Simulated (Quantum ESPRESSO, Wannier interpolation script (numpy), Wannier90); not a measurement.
# FeCo: cost and accuracy of the Hall conductivities, part 2 of 2

Cheaper and tighter settings are run for FeCo. Which results move, and what do they cost?

Quantum ESPRESSO and Wannier90; PBE, plane waves, spinors with spin–orbit coupling; Wannier interpolation.

So far. Step 7 (SCF on spinors, Quantum ESPRESSO): The run ends ferromagnetic, in the typed pattern. Step 7 (SCF on spinors, Quantum ESPRESSO): Against the run before, the free energy moves by -247 meV an atom.

**9. Berry-phase sums**

Level of this step: Wannier interpolation of PBE plane-wave DFT on spinors with spin-orbit coupling, PseudoDojo norm-conserving fully relativistic potentials; rigid bands, intrinsic parts; majority spin along the axis (Wannier interpolation script (numpy)).

The same sums are made on Wannier90's model.

Contents of berry.in:

```
seed = w
model = wannier90
reduce_mesh = true
fermi_energy = 18.41455
temperature = 300
threads = 8
electrons = 17
moments = 0.000 0.000 2.872  0.000 -0.000 1.821
meshes = 35 35 35  75 75 75  110 110 110
outer_window = 9.12 68.38
frozen_window = 9.12 21.41
l_leaves_out = 2 5  # p shells of the metals
broadening = 0.1
plane = -0.5 -0.0 -0.5  1 0 0  0 0 1
plane_points = 61
node_window = 0.2
node_mesh = 14
```

Started as:

```
$ python berry.py berry.in
```

The log of the run:

```text
Wannier interpolation of Berry-phase quantities

 bands 74, functions 36, k-points 125 (5 5 5), neighbours 6
 states in the outer window: 64 to 73; frozen: 20 to 24
 subspace: Omega_I = 19.6681 A^2 [...]; least singular value of the projections 2.53e-01; [...]; share on the trial orbitals 0.9804
 total spread 36.0487 A^2
   n      centre (A)                     spread (A^2)
   1    1.4285    1.4285    1.4285     1.6569
   2    1.4285    1.4285    1.4285     1.6960
   3    1.4285    1.4285    1.4285     1.5876
   4    1.4285    1.4285    1.4285     1.6302
   5    1.4285    1.4285    1.4285     1.5876
   6    1.4285    1.4285    1.4285     1.6302
[...]
sums are averaged over 16 operations of the point group (8 with time reversal)
 Fermi level of the model for 17 electrons at 300 K: 18.4168 eV (+2 meV from the typed one)
 model ready after 19 s

 anomalous Hall conductivity at the Fermi level (S/cm)
   mesh            T = 0: yz          zx          xy    |  T: yz          zx          xy       seconds   points summed
   35   35   35          0.0         0.0      -195.4  |         0.0         0.0      -235.1      16.5     42875
   75   75   75          0.0         0.0      -284.1  |         0.0         0.0      -233.8      12.4     36000
  110  110  110          0.0         0.0      -271.8  |         0.0         0.0      -253.2      39.2    117000
 mesh 35 35 35: spin Hall z:xy x:yz y:zx      -7.0     471.2     725.0; orbital    1696.3    1635.8    1619.7; Nernst   0.000   0.000   0.184
 mesh 75 75 75: spin Hall z:xy x:yz y:zx     -11.5     494.7     601.2; orbital    1667.7    1641.1    1603.8; Nernst   0.000   0.000  -0.112
 mesh 110 110 110: spin Hall z:xy x:yz y:zx      -7.4     522.5     639.3; orbital    1684.1    1653.7    1614.1; Nernst   0.000   0.000   0.077
 largest part removed by the averaging on the shifted mesh 35 35 35 (noise of model and mesh): ahc 2, shc 16, ohc 29

 at the Fermi level, T = 300 K: states below 17.000, density of states 1.258 /eV a cell
 anomalous Nernst conductivity yz zx xy (A/(m K)):     0.000     0.000     0.077
 plasma energies xx yy zz (eV):    6.326    6.326    6.253
 spin moment of the model (muB):    0.000    0.000    4.612
 orbital moment about the atoms (muB):   0.0000   0.0000   0.1462
 spin Hall conductivity ((hbar/e) S/cm); rows current, columns field
   x         0.0        0.0        0.0
             0.0        0.0      522.5
             0.0     -639.3        0.0
   y         0.0        0.0     -522.5
             0.0        0.0        0.0
           639.3        0.0        0.0
   z         0.0       -7.4        0.0
             7.4        0.0        0.0
             0.0        0.0        0.0
 orbital (atom-centred) Hall conductivity ((hbar/e) S/cm); rows current, columns field
   x         0.0        0.0        0.0
             0.0        0.0     1653.7
             0.0    -1614.1        0.0
   y         0.0        0.0    -1653.7
             0.0        0.0        0.0
          1614.1        0.0        0.0
   z         0.0     1684.1        0.0
         -1684.1        0.0        0.0
             0.0        0.0        0.0
[...]
curvature map on 61 x 61 points: largest |Omega| x y z (A^2)      320.3        0.0       74.7

 touching points of neighbouring bands within 0.2 eV: 11 found (5 s; the search isn't exhaustive)
    k (fractional)              lower band  E-EF (eV)  Chern number
   0.3807  -0.0113   0.0000       19      -0.035 line or unresolved
  -0.0113   0.3807   0.0000       19      -0.035 line or unresolved
  -0.0163  -0.3606   0.0000       19       0.043 line or unresolved
  -0.3606  -0.0163   0.0000       19       0.043 line or unresolved
   0.0000   0.0000   0.4425       20      -0.182 line or unresolved
  -0.0395   0.4400   0.0000       19      -0.191 line or unresolved
   0.4400  -0.0395   0.0000       19      -0.191 line or unresolved
   0.0940   0.4412   0.0000       19      -0.117 line or unresolved
   0.4412   0.0940   0.0000       19      -0.117 line or unresolved
  -0.0142   0.3667   0.0000       19       0.019 line or unresolved
   0.3667  -0.0142   0.0000       19       0.019 line or unresolved

 done after 100 s
```

Wall time 1.7 min (8 threads of Arm Neoverse V2, shared host); peak memory 0.6 GiB.

The model follows the run's bands within 1.5 eV of the Fermi energy to 8.3 meV r.m.s. and 85 meV at worst, inside the 50 and 400 meV that were set as limits.

On the meshes from coarse to fine the Hall conductivity along the spin axis at 300 K reads -235, -234 and -253 S/cm. The last step changes it by about 8 %.

On the meshes from coarse to fine the spin Hall component z:xy at 300 K reads -7, -12 and -7 (hbar/e) S/cm. The value is small, and the last step changes it by about 4.

**10. SCF on spinors, Quantum ESPRESSO**

The chain is run anew with the cutoff, the self-consistent mesh, the Wannier mesh and the top of the frozen window raised together, so their effects aren't told apart.

Starting order: parallel moments, majority spin along (0.00, 0.00, 1.00).

Contents of scf.in:

```
&control
  calculation = 'scf', prefix = 'w', outdir = './tmp', pseudo_dir = './pseudo'
/
&system
  ibrav = 0, nat = 2, ntyp = 2
  ecutwfc = 96
  occupations = 'smearing', smearing = 'fd', degauss = 0.003675
  nbnd = 55
  noncolin = .true., lspinorb = .true.
  starting_magnetization(1) = 0.262, angle1(1) = 0.0000, angle2(1) = 0.0000
  starting_magnetization(2) = 0.159, angle1(2) = 0.0000, angle2(2) = 0.0000
/
&electrons
  conv_thr = 1e-09, mixing_beta = 0.4, mixing_mode = 'plain', electron_maxstep = 100
/
CELL_PARAMETERS angstrom
 2.85700000 0.00000000 0.00000000
 0.00000000 2.85700000 0.00000000
 0.00000000 0.00000000 2.85700000
ATOMIC_SPECIES
 Fe 1.0 Fe.upf
 Co 1.0 Co.upf
ATOMIC_POSITIONS crystal
 Fe 0.50000000 0.50000000 0.50000000
 Co 0.00000000 0.00000000 0.00000000
K_POINTS automatic
 9 9 9 0 0 0
```

Started as:

```
$ OMP_NUM_THREADS=1 mpirun -n 8 pw.x -nk 8 -in scf.in > scf.out
```

The log of the run:

```text
[excerpt: banner, timings and solver notes left out]
[banner, memory and clock lines left out]
     bravais-lattice index     =            0
     lattice parameter (alat)  =       5.3989  a.u.
     unit-cell volume          =     157.3719 (a.u.)^3
     number of atoms/cell      =            2
     number of atomic types    =            2
     number of electrons       =        33.00
[...]
xc contribution           =     -91.65072912 Ry
     ewald contribution        =    -367.21606944 Ry
     total magnetization       =    -0.00    -0.00     4.61 Bohr mag/cell
     absolute magnetization    =     4.92 Bohr mag/cell
     convergence has been achieved in  12 iterations
     XML data file, charge density, pseudopotentials, collected wavefunctions
                                        0.00s GPU  (     394 calls)
                                        0.00s GPU  (     394 calls)
[key lines of the parts left out:]
!    total energy              =    -556.69220656 Ry
the Fermi energy is    18.4018 ev
```

Elapsed: 46 s, on 8 MPI ranks; 6.1 min of CPU time.

Read from the output:

| Property | Result |
| --- | --- |
| Fermi energy | 18.40 eV |
| magnetization | 0, 0, 4.61 μB |
| absolute magnetization | 4.92 μB |

The run ends ferromagnetic, in the typed pattern.

Against the run before, the free energy moves by -13 meV an atom.

**11. Wannier90**

Wannier90 is run for this member, with no localisation steps.

Contents of w.win:

```
num_wann = 36
num_bands = 74
exclude_bands = 1-16
dis_win_max = 66.0
dis_froz_max = 22.4
dis_num_iter = 100
dis_conv_tol = 1e-7
dis_mix_ratio = 0.8
num_iter = 0
conv_tol = 1e-6
conv_window = 4
num_print_cycles = 50
guiding_centres = true
spinors = true
spn_formatted = true
write_u_matrices = true
begin projections
f=0.500000,0.500000,0.500000:s;p;d
f=0.000000,0.000000,0.000000:s;p;d
end projections
begin unit_cell_cart
ang
 2.85700000 0.00000000 0.00000000
 0.00000000 2.85700000 0.00000000
 0.00000000 0.00000000 2.85700000
end unit_cell_cart
begin atoms_frac
Fe 0.50000000 0.50000000 0.50000000
Co 0.00000000 0.00000000 0.00000000
end atoms_frac
mp_grid = 6 6 6
begin kpoints
 0.0000000000 0.0000000000 0.0000000000
 0.0000000000 0.0000000000 0.1666666667
 0.0000000000 0.0000000000 0.3333333333
 ... (the rest of the uniform mesh)
end kpoints
```

Started as:

```
$ OMP_NUM_THREADS=1 mpirun -n 8 wannier90.x w > wannier90.out
```

The log of the run:

```text
[excerpt: banners, tables of k-points and intermediate centres left out]
                                    SYSTEM
                                    ------
                              Lattice Vectors (Ang)
                    a_1     2.857000   0.000000   0.000000
                    a_2     0.000000   2.857000   0.000000
                    a_3     0.000000   0.000000   2.857000
                   Unit Cell Volume:      23.32012  (Ang^3)
                        Reciprocal-Space Vectors (Ang^-1)
                    b_1     2.199225   0.000000   0.000000
[...]
 All done: wannier90 exiting
```

Wannier90's subspace iteration was stopped at its cap, which is common practice; the check of the interpolation is the first test of the model.

This step gave:

```
gauge-invariant spread : 20.66 Å²
diagonal spread        : 6.67e-6 Å²
off-diagonal spread    : 17.54 Å²
total spread           : 38.20 Å²
```

**12. Berry-phase sums**

The same sums are made on Wannier90's model.

Contents of berry.in:

```
seed = w
model = wannier90
reduce_mesh = true
fermi_energy = 18.40182
temperature = 300
threads = 8
electrons = 17
moments = 0.000 -0.000 2.899  -0.000 0.000 1.839
meshes = 36 36 36  72 72 72  108 108 108
outer_window = 9.11 66.0
frozen_window = 9.11 22.4
l_leaves_out = 2 5  # p shells of the metals
broadening = 0.1
plane = -0.5 -0.0 -0.5  1 0 0  0 0 1
plane_points = 61
node_window = 0.2
node_mesh = 14
```

Started as:

```
$ python berry.py berry.in
```

The log of the run:

```text
Wannier interpolation of Berry-phase quantities

 bands 74, functions 36, k-points 216 (6 6 6), neighbours 6
 states in the outer window: 61 to 73; frozen: 20 to 24
 subspace: Omega_I = 20.6637 A^2 [...]; least singular value of the projections 2.52e-01; [...]; share on the trial orbitals 0.9788
 total spread 38.2002 A^2
   n      centre (A)                     spread (A^2)
   1    1.4285    1.4285    1.4285     1.7576
   2    1.4285    1.4285    1.4285     1.8215
   3    1.4285    1.4285    1.4285     1.7159
   4    1.4285    1.4285    1.4285     1.7815
   5    1.4285    1.4285    1.4285     1.7186
   6    1.4285    1.4285    1.4285     1.7816
[...]
sums are averaged over 16 operations of the point group (8 with time reversal)
 Fermi level of the model for 17 electrons at 300 K: 18.4140 eV (+12 meV from the typed one)
 model ready after 18 s

 anomalous Hall conductivity at the Fermi level (S/cm)
   mesh            T = 0: yz          zx          xy    |  T: yz          zx          xy       seconds   points summed
   36   36   36          0.0         0.0      -360.6  |         0.0         0.0      -286.3      19.3     46656
   72   72   72          0.0         0.0      -324.5  |         0.0         0.0      -299.3      15.4     42336
  108  108  108          0.0         0.0      -263.7  |         0.0         0.0      -266.6      38.3    118800
 mesh 36 36 36: spin Hall z:xy x:yz y:zx      -2.1     530.8     615.2; orbital    1699.8    1657.3    1618.1; Nernst   0.000   0.000   0.231
 mesh 72 72 72: spin Hall z:xy x:yz y:zx       0.3     499.1     607.2; orbital    1703.1    1669.4    1626.7; Nernst   0.000   0.000   0.275
 mesh 108 108 108: spin Hall z:xy x:yz y:zx      -0.1     532.0     647.4; orbital    1696.7    1664.0    1621.3; Nernst   0.000   0.000   0.427
 largest part removed by the averaging on the shifted mesh 36 36 36 (noise of model and mesh): ahc 1, shc 61, ohc 23

 at the Fermi level, T = 300 K: states below 17.000, density of states 1.258 /eV a cell
 anomalous Nernst conductivity yz zx xy (A/(m K)):     0.000     0.000     0.427
 plasma energies xx yy zz (eV):    6.306    6.306    6.238
 spin moment of the model (muB):    0.000    0.000    4.619
 orbital moment about the atoms (muB):   0.0000   0.0000   0.1465
 spin Hall conductivity ((hbar/e) S/cm); rows current, columns field
   x         0.0        0.0        0.0
             0.0        0.0      532.0
             0.0     -647.4        0.0
   y         0.0        0.0     -532.0
             0.0        0.0        0.0
           647.4        0.0        0.0
   z         0.0       -0.1        0.0
             0.1        0.0        0.0
             0.0        0.0        0.0
 orbital (atom-centred) Hall conductivity ((hbar/e) S/cm); rows current, columns field
   x         0.0        0.0        0.0
             0.0        0.0     1664.0
             0.0    -1621.3        0.0
   y         0.0        0.0    -1664.0
             0.0        0.0        0.0
          1621.3        0.0        0.0
   z         0.0     1696.7        0.0
         -1696.7        0.0        0.0
             0.0        0.0        0.0
[...]
curvature map on 61 x 61 points: largest |Omega| x y z (A^2)      109.3        0.0       55.5

 touching points of neighbouring bands within 0.2 eV: 13 found (8 s; the search isn't exhaustive)
    k (fractional)              lower band  E-EF (eV)  Chern number
  -0.0140   0.3697   0.0000       19       0.006 line or unresolved
   0.3697  -0.0140   0.0000       19       0.006 line or unresolved
   0.0242  -0.3498   0.0000       19       0.084 line or unresolved
  -0.3498   0.0242   0.0000       19       0.084 line or unresolved
  -0.1265   0.4375   0.0000       19      -0.043 line or unresolved
   0.4375  -0.1265   0.0000       19      -0.043 line or unresolved
   0.0000  -0.4297   0.0315       20      -0.099       -1
  -0.4297   0.0000   0.0315       20      -0.099       -1
   0.4405   0.1689   0.0000       19       0.057 line or unresolved
   0.1689   0.4405   0.0000       19       0.057 line or unresolved
   0.0000   0.0000   0.4357       20      -0.165 line or unresolved
   0.0000  -0.4297  -0.0315       20      -0.099       +1
  -0.4297   0.0000  -0.0315       20      -0.099       +1

 done after 107 s
```

Run time: 1.8 min. Hardware: 8 threads; peak memory 0.73 GiB; 12 min of CPU time.

The model could not be held against a path, so its sums are not taken as properties.

Read from the output:

```yaml
least_singular_value_of_the_projections: 0.2516
```

**13. Trends**

| run | Hall conductivity along the spin axis (S/cm) | spin Hall conductivity ((hbar/e) S/cm) | miss along the path near the Fermi energy, r.m.s. (eV) |
| --- | --- | --- | --- |
| 979.6 eV, SCF 6×6×6, Wannier 4×4×4 | -248 | -36 | 0.0188 |
| 1115.7 eV, SCF 7×7×7, Wannier 5×5×5 | -253 | -7 | 0.0083 |

The runs together. Anomalous Hall conductivity against shift of the Fermi energy, zero at the neutral filling:

| shift of the Fermi energy (eV) | 979.6 eV, SCF 6×6×6, Wannier 4×4×4 (S/cm) | 1115.7 eV, SCF 7×7×7, Wannier 5×5×5 (S/cm) |
| --- | --- | --- |
| -1.4 | -92.0 | 74.2 |
| -1.2 | -480 | -431 |
| -1.0 | -222 | -232 |
| -0.8 | -67.4 | -99 |
| -0.6 | -44.8 | -117 |
| -0.4 | -81.2 | -115 |
| -0.2 | -310 | -219 |
| 0.0 | -248 | -253 |
| 0.2 | -92.2 | -111 |
| 0.4 | -480 | -551 |
| 0.6 | -480 | -396 |
| 0.8 | 402 | 109 |
| 1.0 | 685 | 244 |
| 1.2 | 47.2 | 7.90 |
| 1.4 | 182 | 368 |

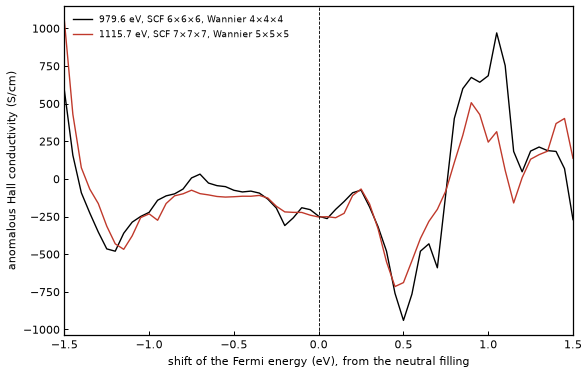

Anomalous Hall conductivity against shift of the Fermi energy.

**14. Results**

```json
{
  "Hall conductivity along the spin axis, 979.6 eV, SCF 6×6×6, Wannier 4×4×4": "-248 S/cm",
  "Hall conductivity along the spin axis, 1115.7 eV, SCF 7×7×7, Wannier 5×5×5": "-253 S/cm"
}
```

**Reading.** Runs whose values don't stand are left out. From the first to the last of the runs compared the Hall conductivity along the spin axis goes from -248 to -253 S/cm; the last two runs differ by about 5, less than the last mesh step of their own sums (19), so at the Fermi energy no effect of these settings is shown. In doubt for 979.6 eV, SCF 6×6×6, Wannier 4×4×4: the spin Hall value (on the coarsest mesh the averaging over the point group removed a part that isn't small against it). In doubt for 1115.7 eV, SCF 7×7×7, Wannier 5×5×5: the spin Hall value (on the coarsest mesh the averaging over the point group removed a part that isn't small against it). The spin Hall value goes -36? → -7? (? marks a value in doubt). The net moment goes 4.78 → 4.55 μB, and the miss along the path 19 → 8.3 meV. Only the intrinsic part is computed; wherever there are carriers, scattering adds side-jump and skew parts of either sign. The typed magnetic state was kept; it was not shown to be the lowest, and a real sample may order otherwise.

[Logs and program files are shortened in this print: banners, set-up blocks, solver, clock and traceback lines can be left out without a mark of their own.]

[Logs are printed without paths, hosts, clocks, repeated set-up lines and the standing remarks that a program may print on its own settings, such as how far it seeks lower states.]

[Hosts, paths, dates, database ids (printed as entryN), source tags and the programs' standing remarks are cut or masked in the printed files.]

[Where a cell is said to come from a database of computed structures, the database is the Materials Project.]

[Lattice constants of own cells that a recipe calls measured were typed without a cited source.]

[This study's Quantum ESPRESSO runs used version 7.5.]
